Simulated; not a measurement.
# Effective band structure of ZrGa₃

ZrGa₃ in the tetragonal space group I4/mmm, a = 3.971 Å and c = 8.729 Å. Its primitive cell is four times as large as that of a simpler lattice with one atom a cell, if the elements that take turns on its sites are counted as one. The map shows how much of each wave vector k of the small cell the states hold. For this picture levels are drawn 160 meV wide (full width at half height); dark means much weight. Taken from an r²SCAN calculation by the program (a plane-wave cutoff of 500 eV and 12 × 12 × 12 k-points). Zero is the Fermi level. Labels are those of the small cell's zone, taken as ideal and cubic; the true cell is far from cubic, so points that a cubic lattice makes alike can differ here.

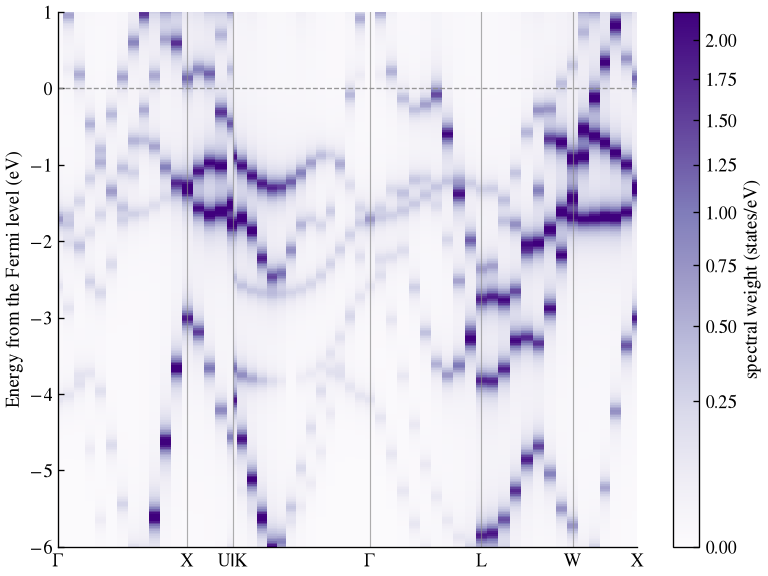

Levels that hold at least 0.8 of a state, those at one energy counted together, carry under 1 % of the filled weight down to −5.0 eV, fragments under one half 48 %. In this range no band of the simple lattice runs through unbroken. Deeper bands aren't counted, and may be mixed less or more.

Spin–orbit coupling is left out.

Measured cost: 20 s on 4 threads of Intel Xeon Platinum 8488C (Sapphire Rapids), shared host (SCF, states at listed k-points, bands and DOS, r2SCAN, ZrGa3, 4 atoms, k-mesh 12×12×12, cutoff 500 eV, dense mesh 16×16×16).
